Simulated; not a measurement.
## STM study: ScZn(100) (Pm-3m bulk, 8 atomic planes (those closer than 0.6 Å count as one), 12 Å, Sc-terminated)

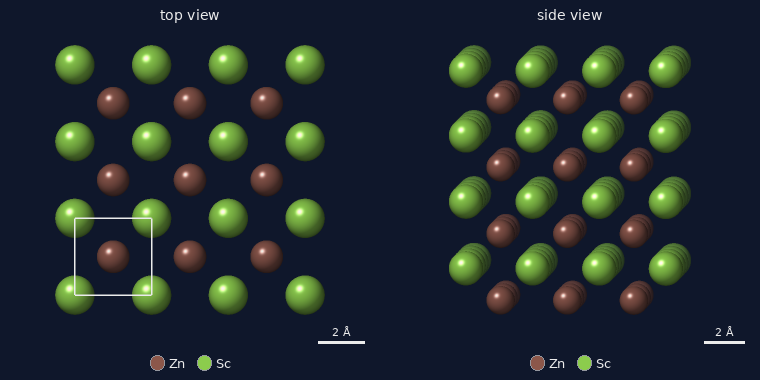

The relaxed structure from above and from the side.

Level of theory: DFT PBE, scalar-relativistic, plane waves, PAW. Cutoff 420 eV, 15 × 15 k-points, Gaussian smearing 0.1 eV, dipole correction. The slab is a cut without reconstruction beyond its cell, at the source's lattice constants, with its lower half held fixed and the rest relaxed. No spin polarisation. The run warns that the functional's potential is rough in the thin density of the vacuum, where the tip is; weak contrasts and barriers may feel it.

The STM signal is simulated in the Tersoff–Hamann approximation. Bias windows are sharp sums over the levels of the k mesh.

Input

```yaml
crystal:
  lattice:
    - [3.35, 0.0, 0.0]
    - [0.0, 3.35, 0.0]
    - [0.0, 0.0, 31.725000092]
  atoms:
    - { symbol: Zn, position: [0.5, 0.5, 0.3152088249] }
    - { symbol: Sc, position: [0.0, 0.0, 0.3680063089] }
    - { symbol: Zn, position: [0.5, 0.5, 0.4208037835] }
    - { symbol: Sc, position: [0.0, 0.0, 0.473601258] }
    - { symbol: Zn, position: [0.5, 0.5, 0.5261276231] }
    - { symbol: Sc, position: [0.0, 0.0, 0.5784161549] }
    - { symbol: Zn, position: [0.5, 0.5, 0.6325905723] }
    - { symbol: Sc, position: [0.0, 0.0, 0.6811253576] }
basis:
  ecutwfc: 420
  fft_grid_basis: typed
kpoints:
  mp_grid: { grid: [15, 15, 1] }
hamiltonian:
  xc: pbe
scf:
  occupations: { method: gaussian, width: 0.1 }
output:
  forces: true
  eigenvalues: true
  band_densities:
    - { e_range: [-2.0, -1.0] }
    - { e_range: [-1.0, -0.5] }
    - { e_range: [-0.5, -0.25] }
    - { e_range: [-0.25, 0.0] }
    - { e_range: [0.0, 0.25] }
    - { e_range: [0.25, 0.5] }
    - { e_range: [0.5, 1.0] }
    - { e_range: [1.0, 1.5] }
  band_residual_tolerance: 1.0e-05
  write_potential: true
  elf: true
  write_density: true
  volumetric_format: npy
efield:
  axis: 3
  dipole_correction: true
  ramp_width: 0.04
checkpoint:
  read: start.run
  write: ck
  compress: false
  write_wavefunctions: false
  write_every: 100000
```

Run with:

```sh
dft run input.yaml --threads 1 --pin off --max-ram 2211MiB --backend cpu --events-out ev --progress --plain --runs-dir out
```

Run time of this step alone (it restarts from the relaxed density): 3.4 min on 1 thread of Arm Neoverse V1, with other jobs on the host, peak memory 0.91 GiB.

## 1. One image

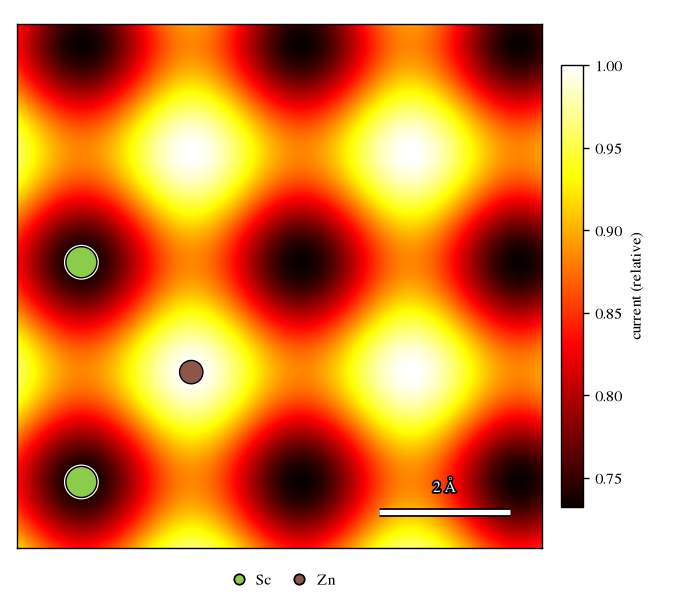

Constant-height image 3.5 Å above the topmost atom of this surface, sample bias −2.00 V. The atoms seen from above are drawn over one corner (deeper ones smaller).

> Assign the bright and dark features to the surface structure.

The brightest spots lie over the sites above the Zn atoms 1.5 Å below the top plane; the darkest points are over the top Sc atoms. The brightest point carries 1.4 times the current of the darkest.

## 2. Approach curves

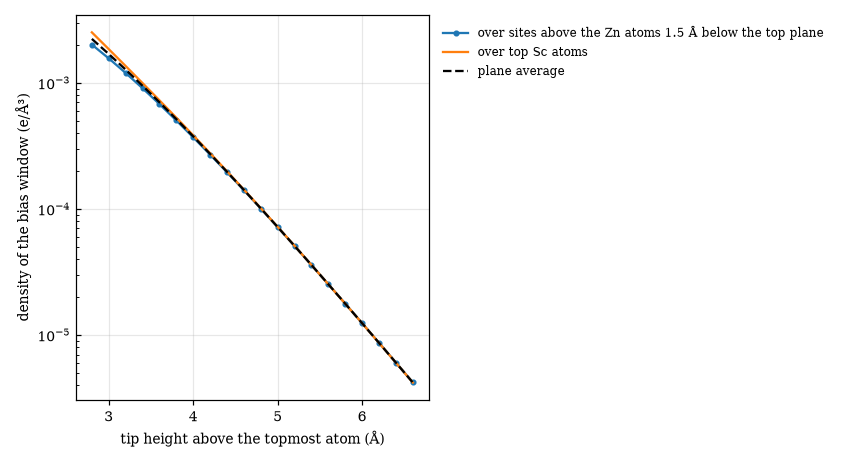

Approach curves over this surface at a sample bias of +0.25 V.

> How fast does the current decay, and what apparent barrier height does that imply?

Near 4 Å the plane average falls as exp(−1.59 z/Å), a factor of 4.9 per ångström, which gives an apparent barrier of 2.4 eV (0.952 eV Å² times the slope squared). The vacuum level lies 3.20 eV above zero bias. The upper edge of the window lies 2.95 eV under it. The curve is still bending at 4 Å, since the potential hasn't yet risen to the vacuum level: further out the slope reaches 1.80 per Å, an apparent barrier of 3.1 eV. That far value is close to 2.95 eV.

## 3. States by depth

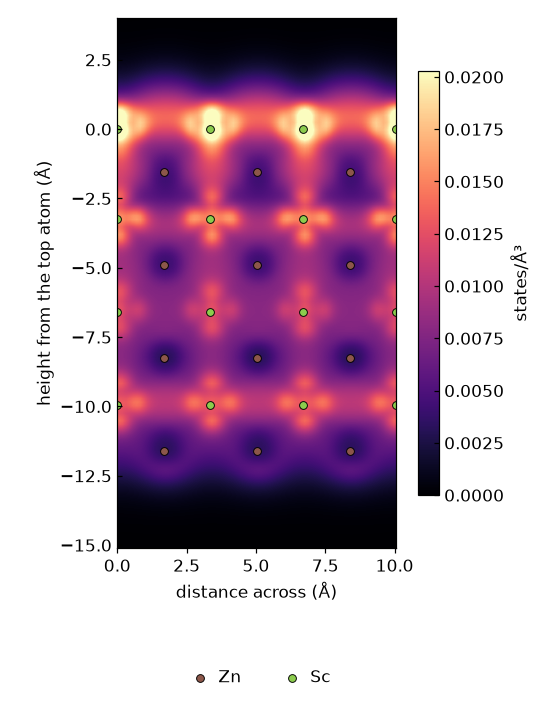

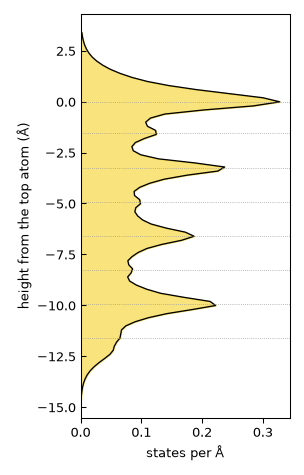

Density of all states between −0.25 and 0.00 eV (zero: the Fermi level) of this surface: side view, averaged along the second cell vector, and the full density summed over planes, the part near the nuclei included (dotted lines mark the atomic planes).

The first picture shows the smooth PAW orbitals' density alone, which lacks about 18 % of these states' charge, near the nuclei; the shares below count all of it.

> Where in the slab do these states sit?

The window holds 1.8 states per cell. Shares by plane (space cut midway between planes), top to bottom: Sc 26 %, Zn 9 %, Sc 14 %, Zn 9 %, Sc 12 %, Zn 7 %, Sc 15 %, Zn 7 %; the outer planes' shares include the vacuum, and density in a gap between layers is shared out between the planes on either side.

## 4. Bias series

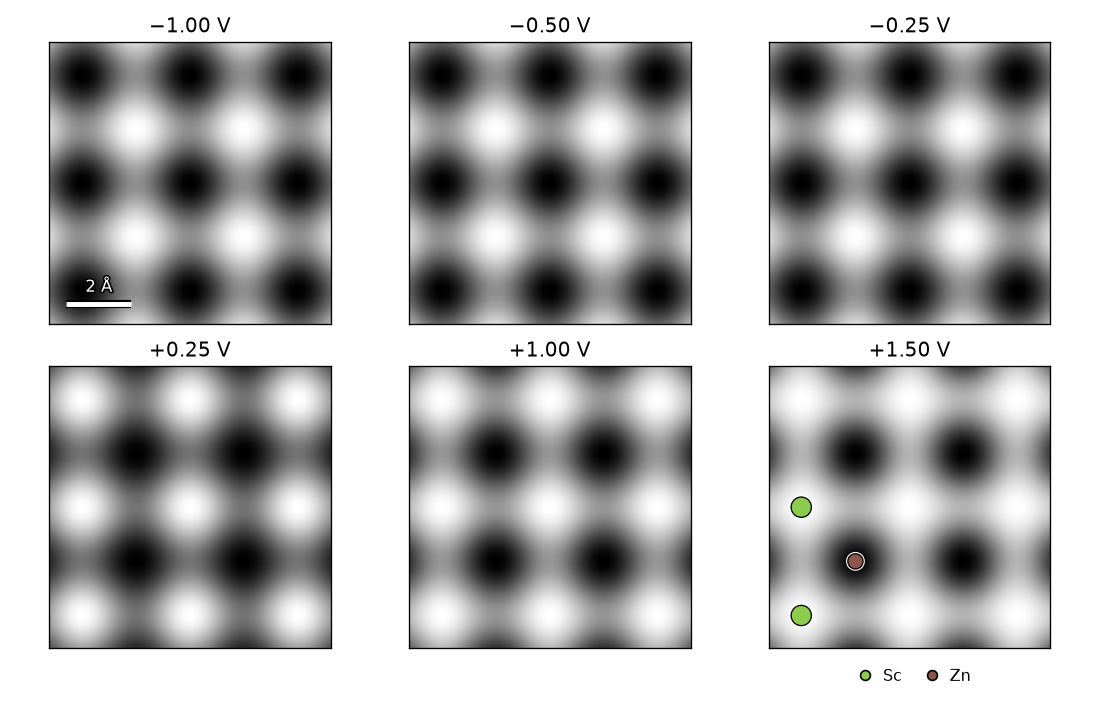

Constant-height images of this surface at 6 sample biases, each on its own colour scale; the last has the atoms seen from above drawn over one corner (deeper ones smaller).

> How do the images change with bias?

| bias | height (Å) | bright/dark | brightest over |
| --- | --- | --- | --- |
| −1.00 V | 3.5 | 1.5 | sites above the Zn atoms 1.5 Å below the top plane |
| −0.50 V | 3.5 | 1.6 | sites above the Zn atoms 1.5 Å below the top plane |
| −0.25 V | 3.5 | 2 | sites above the Zn atoms 1.5 Å below the top plane |
| +0.25 V | 3.5 | 1.1 | top Sc atoms |
| +1.00 V | 3.5 | 1.2 | top Sc atoms |
| +1.50 V | 3.5 | 1.2 | top Sc atoms |

The slab has states at the Fermi level, so this model gives a current down to small biases. Its work function (top face) is 3.20 eV.

The weakest contrasts here depend on the k mesh and on the tip.
